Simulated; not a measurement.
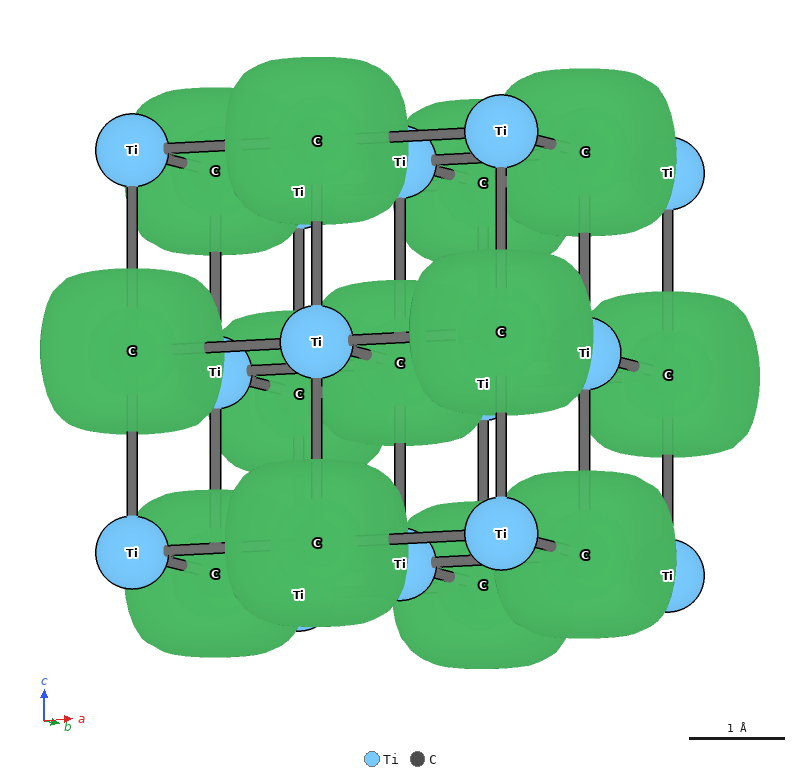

The picture shows: TiC. Isosurface of the electron localisation function at 0.65 (green), seen at an oblique angle. Core shells and regions of very low density are left out. Sticks mark near contacts.

Space group Fm-3m; computed without spin polarisation.

The calculation used DFT PBEsol, scalar-relativistic, plane waves, PAW.

Question: What do the ELF domains correspond to?

Answer: The surface consists of four regions wrapped around C (the valence shell of each), counted in one cell of 8 atoms. Any copies at cell faces, edges or corners count once.

Values along the shortest contacts:
Ti–C (2.15 Å): the ELF peaks at about 0.80 in the valence shell of C, 0.7 Å from its nucleus, and is about 0.30 at the midpoint.

Question: Does the calculation make it a metal, or give it a gap?

Answer: It is gapless in this calculation (a metal or semimetal).

Cost: the PBEsol cell relaxation behind this (2 atoms in its input) needed 11 s of wall time on 2 threads of Arm Neoverse N1, with a peak memory of 0.42 GiB. The host was shared with other jobs. The program was a development build.
